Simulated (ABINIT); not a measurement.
LiNbO3 (R3c), treated twice.

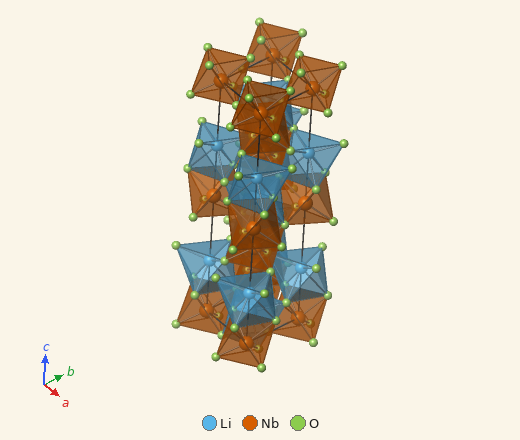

The structure (lithium blue, niobium orange, oxygen green). Some periodic images of atoms are drawn too.

Symmetry: R3c, No. 161, trigonal system. Conventional cell: a = 5.152 Å, b = 5.152 Å, c = 13.869 Å, α = 90.00°, β = 90.00°, γ = 120.00°. Li has 6 O at 2.07 to 2.24 Å nearest. Nb has 6 O at 1.88 to 2.13 Å nearest. Nearest to O lie 2 Nb at 1.88 to 2.13 Å and 2 Li at 2.07 to 2.24 Å. Farther neighbours and most contacts between anions are not listed.

```cif
data_structure
_symmetry_space_group_name_H-M 'P 1'
_symmetry_Int_Tables_number 1
_cell_length_a 5.4971
_cell_length_b 5.4971
_cell_length_c 5.4971
_cell_angle_alpha 55.883
_cell_angle_beta 55.883
_cell_angle_gamma 55.883
_cell_volume 106.25
loop_
_atom_site_label
_atom_site_type_symbol
_atom_site_fract_x
_atom_site_fract_y
_atom_site_fract_z
_atom_site_occupancy
Li1 Li 0.28150 0.28150 0.28150 1
Li2 Li 0.78150 0.78150 0.78150 1
Nb3 Nb 0.00006 0.00006 0.00006 1
Nb4 Nb 0.50006 0.50006 0.50006 1
O5 O 0.11231 0.35836 0.71959 1
O6 O 0.71959 0.11231 0.35836 1
O7 O 0.35836 0.71959 0.11231 1
O8 O 0.21959 0.85836 0.61231 1
O9 O 0.85836 0.61231 0.21959 1
O10 O 0.61231 0.21959 0.85836 1
```

The cell and positions come from the Crystallography Open Database and are kept as given unless a step says otherwise.

The first (ABINIT, G0W0 on PBE, norm-conserving files, 2×2×2 mesh, 95 bands, screening to 50.3 eV, Godby-Needs plasmon pole) moved the gap on the mesh from 3.62 eV to 5.42 eV.

Q: What gap does the second give (ABINIT, G0W0 on PBE, norm-conserving files, 2×2×2 mesh, 181 bands, screening to 90.6 eV, Godby-Needs plasmon pole)?

5.09 eV, that is −0.33 eV from the first. More bands and a higher cutoff deepen the correlation part, unequally for the two edges.

The 2×2×2 mesh is coarse for this cell, which bears on the long-range parts of exchange and screening.

The many-body steps are scalar-relativistic: spin-orbit coupling is not in them.

Measured cost of this study's runs, whether or not they are used above (ABINIT, PBE, LiNbO3, 10 atoms, cutoff 37 Ha), on shared hosts:

| run | k-mesh | bands | screening cutoff | frequencies | hardware | wall time |
| --- | --- | --- | --- | --- | --- | --- |
| SCF | 4×4×4 | – | – | – | 8 MPI ranks of Arm Neoverse V2 | 53 s |
| states at fixed density | 2×2×2 | 574 | – | – | 4 MPI ranks × 2 threads of Arm Neoverse V2 | 3.9 min |
| screening | 2×2×2 | 95 | 1.9 Ha | plasmon pole | 8 MPI ranks of Arm Neoverse V2 | 14 s |
| G0W0 self-energy | 2×2×2 | 95 | 1.9 Ha | plasmon pole | 8 MPI ranks of Arm Neoverse V2 | 4.5 s |
| screening | 2×2×2 | 181 | 3.3 Ha | plasmon pole | 8 MPI ranks of Arm Neoverse V2 | 32 s |
| G0W0 self-energy | 2×2×2 | 181 | 3.3 Ha | plasmon pole | 8 MPI ranks of Arm Neoverse V2 | 7.8 s |

Each time is that of one step. Some steps read the files of earlier runs, which need not all be listed here.

[Paths, hosts, dates, memory and timing lines, banners, echoed tables and standing remarks are left out of the program output.]

[Logs are printed without paths, hosts, clocks, repeated set-up lines and the standing remarks that a program may print on its own settings, such as how far it seeks lower states.]

[Runs of the session that timed out or met a known fault of the program may be left out.]

[Hosts, paths, dates, database ids (printed as entryN), source tags and the programs' standing remarks are cut or masked in the printed files.]

[G0W0 gaps are taken among the corrected bands and points alone; a level outside them can change the order at an edge.]

[Where the unnamed code stands beside ABINIT at settings called matched, ABINIT's density can come from a denser mesh and the files from another edition; pairs whose starting gaps differed by over 0.03 eV were left out, so agreement reads better than it is.]
